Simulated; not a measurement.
# Which transitions make the dielectric constant of NaF?

Villiaumite (NaF), cubic, space group Fm3̄m (No. 225); a = 4.640 Å. The program computed the response with PBE, for independent particles, on a mesh of 14 × 14 × 14 k-points, with Gaussian lines of 0.33 eV full width.

All transitions between bands add to the electrons' share of the dielectric constant, ε∞, each weighted by the inverse of its energy.

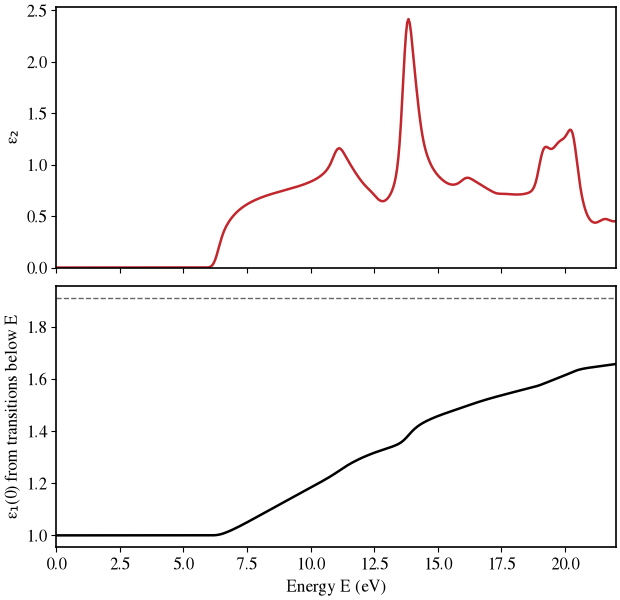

The lower curve adds up the transitions by ε₁(0) = 1 + (2/π) ∫ ε₂(E)/E dE, from zero to the energy on the axis. The dashed line marks where the run's own curve of ε₁ starts, 1.91. Half of what exceeds 1 is reached at 14.9 eV; transitions above 20 eV add 0.30. The integral ends at 1.66; the missing 0.25 belongs to transitions beyond the plot. Weighted with E instead of 1/E, the same integral counts electrons: up to 22 eV it comes to 2.2 electrons for each NaF.

Local fields, left out here, as a rule lower ε∞. No excitons are included, and in a crystal with so wide a gap they dominate the measured onset. Since PBE tends to underestimate gaps, a measured ε∞ is probably lower.

The run (SCF and optical response, PBE, NaF, 2 atoms, k-mesh 8×8×8, cutoff 420 eV, dense mesh 14×14×14) took 3.1 s on 4 threads of Intel Xeon Platinum 8488C (Sapphire Rapids), shared host.
